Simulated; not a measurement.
# C₈H₁₄FNOZr: a spread of methods and bases, part 2 of 2

Gaussian basis; the settings change from run to run. Earlier steps stand in the parts before.

**6. B2PLYP/def2-TZVP**

Set apart from the defaults: charge +1, multiplicity 2, atoms shaken by 0.03 Å, a point charge of 0.50 e beside it, high accuracy.

in.yaml

```yaml
crystal:
  periodic: [false, false, false]
  atoms:
    - {symbol: C, position_ang: [2.971582, 1.090569, -0.901828]}
    - {symbol: O, position_ang: [1.794716, 1.043347, -0.193719]}
    - {symbol: Zr, position_ang: [0.262592, 0.167356, 0.706484]}
    - {symbol: F, position_ang: [0.317048, 0.576744, 2.656500]}
    - {symbol: N, position_ang: [-1.270809, 1.268660, 0.079232]}
    - {symbol: C, position_ang: [-2.539137, 1.108434, 0.638484]}
    - {symbol: C, position_ang: [-1.346598, 1.942468, -1.222050]}
    - {symbol: C, position_ang: [-0.664055, -2.084908, 1.047350]}
    - {symbol: C, position_ang: [-0.727843, -1.843158, -0.308546]}
    - {symbol: C, position_ang: [0.582263, -1.842652, -0.721749]}
    - {symbol: C, position_ang: [1.445357, -2.075459, 0.340153]}
    - {symbol: C, position_ang: [0.651800, -2.235783, 1.458294]}
    - {symbol: H, position_ang: [3.260334, 0.146619, -1.328352]}
    - {symbol: H, position_ang: [2.894112, 1.855854, -1.672017]}
    - {symbol: H, position_ang: [3.812581, 1.430460, -0.224667]}
    - {symbol: H, position_ang: [-3.286872, 0.502015, -0.000209]}
    - {symbol: H, position_ang: [-2.454600, 0.523587, 1.581527]}
    - {symbol: H, position_ang: [-3.072558, 2.054009, 0.861230]}
    - {symbol: H, position_ang: [-1.984404, 1.477808, -1.949933]}
    - {symbol: H, position_ang: [-1.751439, 2.948325, -1.078465]}
    - {symbol: H, position_ang: [-0.376017, 2.117549, -1.712407]}
    - {symbol: H, position_ang: [-1.509706, -2.122499, 1.809316]}
    - {symbol: H, position_ang: [-1.662748, -1.743391, -0.918459]}
    - {symbol: H, position_ang: [0.892499, -1.665698, -1.815888]}
    - {symbol: H, position_ang: [2.552469, -2.097150, 0.335129]}
    - {symbol: H, position_ang: [1.036100, -2.383070, 2.453510]}
basis:
  gaussian: {orbitals: def2-TZVP, point_charges: [{charge: 0.50, position_ang: [6.758, 0.953, -0.812]}]}
total_charge: 1
magnetization: {spin_polarized: true, initial_magnetization: 1}
hamiltonian: {xc: {name: B2PLYP}}
accuracy: high
```

Command:

```console
dft run in.yaml --threads 11 --pin off --events-out ev --progress --plain --max-ram 174080MiB --backend cuda --devices 0, --max-vram 75GiB
```

Standard output (excerpt; [...] marks lines left out):

```text
Functional definition: B2PLYP
  name "B2PLYP"
  cite "Grimme, J. Chem. Phys. 124, 034108 (2006) doi:10.1063/1.2148954"
  cite "Becke, Phys. Rev. A 38, 3098 (1988) doi:10.1103/PhysRevA.38.3098"
  cite "Lee, Yang & Parr, Phys. Rev. B 37, 785 (1988) doi:10.1103/PhysRevB.37.785"
[...]
8835 factors; integrals over basis functions are off by at most 2.7e-7 eV
[...]
mean field -16024.96371536 eV, -588.9065544288 hartree, gradient 7.0e-8 eV, S^2 0.761274; 2 other end points of the search recorded, 0 dependent functions left out
11 core orbitals not correlated: weight in the atoms' cores, before any rotation towards them, 1.000 or more for the frozen orbitals, at most 0.000 for the correlated occupied ones
reference -16024.96375915 eV, -588.9065560381 hartree; 38, 37 occupied and 416, 417 virtual orbitals, 8835 factors
second order -76.06710326 eV of doubles, -0.00000000 eV of singles
Total energy: -16045.50187703 eV, -589.6613179490 hartree
```

It took 18 s on 1 × H100 with 11 threads of AMD EPYC 7R13, shared host; peak host memory 7.5 GiB.

⟨S²⟩ 0.761.

**7. revPBE/def2-mTZVPP**

Options: D4 dispersion.

in.yaml

```yaml
crystal:
  periodic: [false, false, false]
  atoms:
    - {symbol: C, position_ang: [2.996210, 1.094317, -0.883771]}
    - {symbol: O, position_ang: [1.808072, 1.026804, -0.171200]}
    - {symbol: Zr, position_ang: [0.320920, 0.193568, 0.719864]}
    - {symbol: F, position_ang: [0.369083, 0.592216, 2.619353]}
    - {symbol: N, position_ang: [-1.280360, 1.241963, 0.018427]}
    - {symbol: C, position_ang: [-2.560807, 1.081191, 0.657858]}
    - {symbol: C, position_ang: [-1.367652, 1.963175, -1.223440]}
    - {symbol: C, position_ang: [-0.686131, -2.096516, 1.092576]}
    - {symbol: C, position_ang: [-0.722217, -1.867467, -0.300623]}
    - {symbol: C, position_ang: [0.607937, -1.843585, -0.768307]}
    - {symbol: C, position_ang: [1.464260, -2.077363, 0.332562]}
    - {symbol: C, position_ang: [0.665866, -2.232285, 1.479433]}
    - {symbol: H, position_ang: [3.257115, 0.119527, -1.315455]}
    - {symbol: H, position_ang: [2.909114, 1.817052, -1.702767]}
    - {symbol: H, position_ang: [3.818909, 1.413644, -0.234832]}
    - {symbol: H, position_ang: [-3.274672, 0.523687, 0.029978]}
    - {symbol: H, position_ang: [-2.463298, 0.543809, 1.607537]}
    - {symbol: H, position_ang: [-3.017170, 2.054059, 0.890372]}
    - {symbol: H, position_ang: [-2.010967, 1.450024, -1.956320]}
    - {symbol: H, position_ang: [-1.788676, 2.967987, -1.072105]}
    - {symbol: H, position_ang: [-0.377770, 2.083384, -1.669304]}
    - {symbol: H, position_ang: [-1.541631, -2.159063, 1.750143]}
    - {symbol: H, position_ang: [-1.609730, -1.722737, -0.898592]}
    - {symbol: H, position_ang: [0.918824, -1.673563, -1.789354]}
    - {symbol: H, position_ang: [2.543997, -2.107086, 0.300316]}
    - {symbol: H, position_ang: [1.020784, -2.386734, 2.487652]}
basis:
  gaussian: {orbitals: def2-mTZVPP}
hamiltonian: {xc: {name: revPBE}, dispersion: d4}
output: {forces: true}
```

Same command.

Standard output (excerpt; [...] marks lines left out):

```text
Functional definition: revPBE
  name "revPBE"
  cite "Zhang & Yang, Phys. Rev. Lett. 80, 890 (1998) doi:10.1103/PhysRevLett.80.890"
  cite "Perdew, Burke & Ernzerhof, Phys. Rev. Lett. 77, 3865 (1996) doi:10.1103/PhysRevLett.77.3865"
[...]
3062 factors; their error is unknown
[...]
mean field -16065.27796206 eV, -590.3880756691 hartree, gradient 5.9e-5 eV, S^2 0.000000; 0 other end points of the search recorded, 0 dependent functions left out
[...]
reference -16065.27806497 eV, -590.3880794511 hartree; 49, 49 occupied and 278, 278 virtual orbitals, 3062 factors
Total energy: -16067.31237963 eV, -590.4628391358 hartree
Atom 0 at     2.996210     1.094317    -0.883771 Å, force     0.295924    -0.068762    -0.181270 eV/Å
Atom 1 at     1.808072     1.026804    -0.171200 Å, force    -0.098080     0.379765     0.042829 eV/Å
[...]
Atom 16 at    -2.463298     0.543809     1.607537 Å, force     0.025544    -0.131875     0.218772 eV/Å
Atom 17 at    -3.017170     2.054059     0.890372 Å, force    -0.125719     0.253003     0.059764 eV/Å
Atom 18 at    -2.010967     1.450024    -1.956320 Å, force    -0.167455    -0.124528    -0.201163 eV/Å
Atom 19 at    -1.788676     2.967987    -1.072105 Å, force    -0.112965     0.264090     0.029747 eV/Å
Atom 20 at    -0.377770     2.083384    -1.669304 Å, force     0.251366     0.029033    -0.112877 eV/Å
Atom 21 at    -1.541631    -2.159063     1.750143 Å, force    -0.217296    -0.015390     0.165965 eV/Å
Atom 22 at    -1.609730    -1.722737    -0.898592 Å, force    -0.226390     0.038272    -0.149114 eV/Å
Atom 23 at     0.918824    -1.673563    -1.789354 Å, force     0.083511     0.045306    -0.260185 eV/Å
Atom 24 at     2.543997    -2.107086     0.300316 Å, force     0.274863    -0.006006    -0.011041 eV/Å
Atom 25 at     1.020784    -2.386734     2.487652 Å, force     0.091168    -0.042470     0.258693 eV/Å
Dipole moment:     0.009011    -0.075695    -0.516045 e Å
```

It took 4.4 s on 1 × H100 with 11 threads of AMD EPYC 7R13, shared host; peak host memory 1.7 GiB.

Largest force 0.761 eV/Å, dipole 2.51 D.

**8. PBE0/def2-TZVPP**

in.yaml: that of step 7 with these lines changed.

```diff
@@ -30,4 +30,3 @@
 basis:
-  gaussian: {orbitals: def2-mTZVPP}
-hamiltonian: {xc: {name: revPBE}, dispersion: d4}
-output: {forces: true}
+  gaussian: {orbitals: def2-TZVPP}
+hamiltonian: {xc: {name: PBE0}}
```

Same command.

Standard output:

```text
Functional definition: PBE0
  name "PBE0"
  cite "Adamo & Barone, J. Chem. Phys. 110, 6158 (1999) doi:10.1063/1.478522"
  cite "Perdew, Burke & Ernzerhof, Phys. Rev. Lett. 77, 3865 (1996) doi:10.1103/PhysRevLett.77.3865"
  parent pbe
  parameter a = 0.25
  parameter kappa = 0.804
  parameter beta = 0.06672455060314922
  exchange = (1 - a)*pbe_x(kappa = kappa, mu = beta*pi^2/3) + a*exact_x
  correlation = pbe_c(beta = beta)
3118 factors; their error is unknown
mean field evaluation 1: about -16027.1434 eV, gradient 1.1e2 eV
mean field evaluation 2: about -15962.6735 eV, gradient 2.1e2 eV
mean field evaluation 4: about -16052.5300 eV, gradient 1.4e1 eV
mean field evaluation 8: about -16052.9194 eV, gradient 4.8e-1 eV
mean field evaluation 16: about -16052.9397 eV, gradient 5.8e-3 eV
mean field -16052.93971529 eV, -589.9346534637 hartree, gradient 5.9e-5 eV, S^2 0.000000; 0 other end points of the search recorded, 0 dependent functions left out
reference -16052.93977297 eV, -589.9346555832 hartree; 49, 49 occupied and 544, 544 virtual orbitals, 3118 factors
Total energy: -16052.93977297 eV, -589.9346555832 hartree
```

It took 5.5 s on 1 × H100 with 11 threads of AMD EPYC 7R13, shared host; peak host memory 1.7 GiB.

**9. B3LYP/def2-SVPD**

Options: multiplicity 3, atoms shaken by 0.15 Å, a grid of angular degree 11, D3(BJ) dispersion.

in.yaml

```yaml
crystal:
  periodic: [false, false, false]
  atoms:
    - {symbol: C, position_ang: [2.947472, 0.935935, -0.974790]}
    - {symbol: O, position_ang: [1.895447, 1.133598, -0.122318]}
    - {symbol: Zr, position_ang: [0.174022, -0.032146, 0.657852]}
    - {symbol: F, position_ang: [-0.018020, 0.737966, 2.582170]}
    - {symbol: N, position_ang: [-1.125273, 1.196460, -0.320692]}
    - {symbol: C, position_ang: [-2.755058, 0.887374, 0.742580]}
    - {symbol: C, position_ang: [-1.532604, 1.775561, -1.070317]}
    - {symbol: C, position_ang: [-0.966124, -2.051678, 1.149717]}
    - {symbol: C, position_ang: [-0.741408, -1.738739, -0.090649]}
    - {symbol: C, position_ang: [0.890028, -1.712375, -0.809462]}
    - {symbol: C, position_ang: [1.454084, -1.953231, 0.303346]}
    - {symbol: C, position_ang: [0.466140, -2.059833, 1.456655]}
    - {symbol: H, position_ang: [3.387957, -0.212053, -1.482776]}
    - {symbol: H, position_ang: [3.097430, 1.641838, -1.401580]}
    - {symbol: H, position_ang: [3.730424, 1.522921, -0.236948]}
    - {symbol: H, position_ang: [-3.286698, 0.632328, 0.262331]}
    - {symbol: H, position_ang: [-2.404817, 0.803323, 1.747063]}
    - {symbol: H, position_ang: [-2.981923, 1.823569, 1.133193]}
    - {symbol: H, position_ang: [-1.991275, 1.494548, -1.931688]}
    - {symbol: H, position_ang: [-1.685580, 2.786176, -0.968300]}
    - {symbol: H, position_ang: [-0.464219, 2.086341, -1.419305]}
    - {symbol: H, position_ang: [-1.738429, -1.888353, 1.803753]}
    - {symbol: H, position_ang: [-1.594257, -1.629147, -0.861042]}
    - {symbol: H, position_ang: [0.841939, -1.886007, -1.609328]}
    - {symbol: H, position_ang: [2.585949, -1.898212, 0.127836]}
    - {symbol: H, position_ang: [0.862259, -2.317426, 2.810342]}
basis:
  gaussian: {orbitals: def2-SVPD, final_grid: {core_spheres: 5, valence_spheres: 4, degree: 11}}
magnetization: {spin_polarized: true, initial_magnetization: 2}
hamiltonian: {xc: {name: B3LYP}, dispersion: d3bj}
output: {forces: true}
```

Launched as before.

Standard output (excerpt; [...] marks lines left out):

```text
Functional definition: B3LYP
  name "B3LYP"
  cite "Stephens, Devlin, Chabalowski & Frisch, J. Phys. Chem. 98, 11623 (1994) doi:10.1021/j100096a001"
  cite "Becke, Phys. Rev. A 38, 3098 (1988) doi:10.1103/PhysRevA.38.3098"
  cite "Lee, Yang & Parr, Phys. Rev. B 37, 785 (1988) doi:10.1103/PhysRevB.37.785"
  cite "Vosko, Wilk & Nusair, Can. J. Phys. 58, 1200 (1980) doi:10.1139/p80-159"
[...]
3125 factors; their error is unknown
[...]
mean field -16024.04525683 eV, -588.8728017003 hartree, gradient 1.0e-5 eV, S^2 2.010422; 10 other end points of the search recorded, 0 dependent functions left out
[...]
reference -16024.04575254 eV, -588.8728199176 hartree; 50, 48 occupied and 322, 324 virtual orbitals, 3125 factors
Total energy: -16025.47493208 eV, -588.9253412968 hartree
Atom 0 at     2.947472     0.935935    -0.974790 Å, force     0.564699   -14.289350    12.161384 eV/Å
[...]
Atom 16 at    -2.404817     0.803323     1.747063 Å, force     0.261531    -3.297984     0.983557 eV/Å
Atom 17 at    -2.981923     1.823569     1.133193 Å, force    -0.426089     3.326715    -1.180860 eV/Å
Atom 18 at    -1.991275     1.494548    -1.931688 Å, force    -2.195519    -1.653978    -3.778936 eV/Å
Atom 19 at    -1.685580     2.786176    -0.968300 Å, force    -2.556481     4.033015     0.953087 eV/Å
Atom 20 at    -0.464219     2.086341    -1.419305 Å, force     0.471767     0.347537    -2.021232 eV/Å
Atom 21 at    -1.738429    -1.888353     1.803753 Å, force    -1.901247     0.049145     1.621662 eV/Å
Atom 22 at    -1.594257    -1.629147    -0.861042 Å, force     1.242788    -0.099161     0.906878 eV/Å
Atom 23 at     0.841939    -1.886007    -1.609328 Å, force     0.020128    -4.370129   -21.370702 eV/Å
Atom 24 at     2.585949    -1.898212     0.127836 Å, force    -1.085284    -0.559045     1.989633 eV/Å
Atom 25 at     0.862259    -2.317426     2.810342 Å, force    -0.932325     1.051668    -4.363964 eV/Å
Dipole moment:    -0.757986    -0.259857    -0.760447 e Å
```

Run time: 12 s. Hardware: 1 × H100 with 11 threads of AMD EPYC 7R13, shared host; peak host memory 1.7 GiB.

Largest force 42.914 eV/Å, dipole 5.31 D, ⟨S²⟩ 2.010.

**10. The runs in one table**

| level | charge | multiplicity | geometry | functions | energy (eV) | time |
| --- | --- | --- | --- | --- | --- | --- |
| r2SCAN0/def2-mTZVPP | 0 | 1 | shaken | 327 | -16053.332 | 7 s |
| SVWN5/def2-mTZVP | -1 | 2 | shaken | 289 | -15919.593 | 12 s |
| PBEsol/cc-pVTZ-DK | 0 | 1 | relaxed | 603 | -112569.898 | 7.5 s |
| r2SCANh/def2-mTZVPP | 0 | 1 | shaken | 327 | -16036.500 | 6.5 s |
| B2PLYP/def2-TZVP | 1 | 2 | shaken, point charge | 465 | -16045.502 | 18 s |
| revPBE/def2-mTZVPP | 0 | 1 | relaxed | 327 | -16067.312 | 4.4 s |
| PBE0/def2-TZVPP | 0 | 1 | relaxed | 593 | -16052.940 | 5.5 s |
| B3LYP/def2-SVPD | 0 | 3 | shaken | 372 | -16025.475 | 12 s |

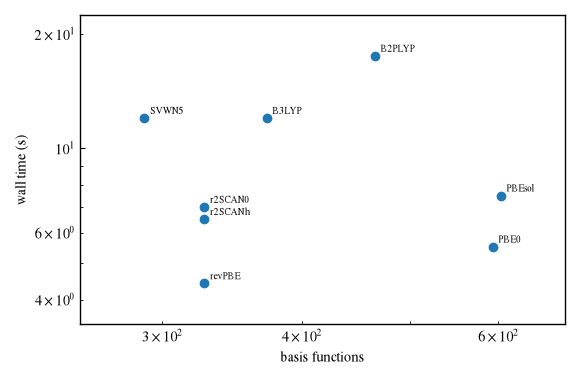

Wall time against the number of basis functions (shared host).

**11. Outcome**

What follows sums up all 2 parts.

| quantity | value |
| --- | --- |
| runs | 8 |
| quickest | revPBE/def2-mTZVPP, 4.4 s |
| slowest | B2PLYP/def2-TZVP, 18 s |
| spread of total energies, same state and geometry | 96517.0 eV |
| dipole, same state and geometry | 2.46 to 2.51 D |

B2PLYP/def2-TZVP took 4 times as long as revPBE/def2-mTZVPP. The jobs differ in tasks and options as well as level. Total energies at one charge and spin differ by 96517 eV between levels, so only differences within one level mean anything. Some of these runs are scalar-relativistic and others not, which shifts the totals of all-electron atoms past neon by eV; core potentials, where a basis has them, take the core out of the total altogether. At the PBE0-D4/def2-TZVP geometry and in the same state, runs without warnings or point charges leave forces up to 0.76 eV/Å (revPBE/def2-mTZVPP), against 50.3 eV/Å where the atoms were moved.
